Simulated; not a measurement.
VSe2 (model structure): absorbance of the free sheet against photon energy.

Method: DFT, PBE, plane-wave PAW, default files, scalar-relativistic, independent-particle optical response without local fields. Run with response mesh 18×18×1, line width 0.1 eV, cutoff 420 eV, Gaussian occupations, smearing width 0.02 eV, geometry relaxed, collinear spin, starting moments 0 0 2 μB. The run is spin-polarised, with a total moment of 1.00 μB a cell (absolute 1.32). Values taken over the cell's volume include its vacuum. The program's warnings: optics gap not shown off mesh and stability check not made. Excitons and phonon-assisted transitions are missing, and so are local fields; PBE gaps are as a rule too small, which pulls the onset down and the polarisability up.

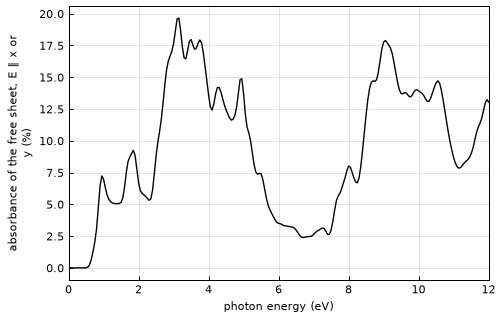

Absorbance of the free sheet, E ∥ x or y against photon energy.

Q: Describe the result.

Light drives vertical transitions, so the absorption sets in only above the least direct gap, 0.68 eV, apart from the broadening. Distinct peaks of the absorbance of the free sheet, E ∥ x or y stand at 1.85, 3.15, 4.95 and 9.05 eV; the one at 3.15 eV is strongest. It passes 3 % of its top at 0.65 eV.

Cost of the run (SCF and optical response, PBE, spin-polarised, VSe2, 3 atoms, k-mesh 9×9×1, cutoff 420 eV, dense mesh 18×18×1): 33 s of wall time on 4 threads of Intel Xeon Platinum 8488C (Sapphire Rapids), shared host.

[Hosts, paths, dates, database ids (printed as entryN), source tags and the programs' standing remarks are cut or masked in the printed files.]
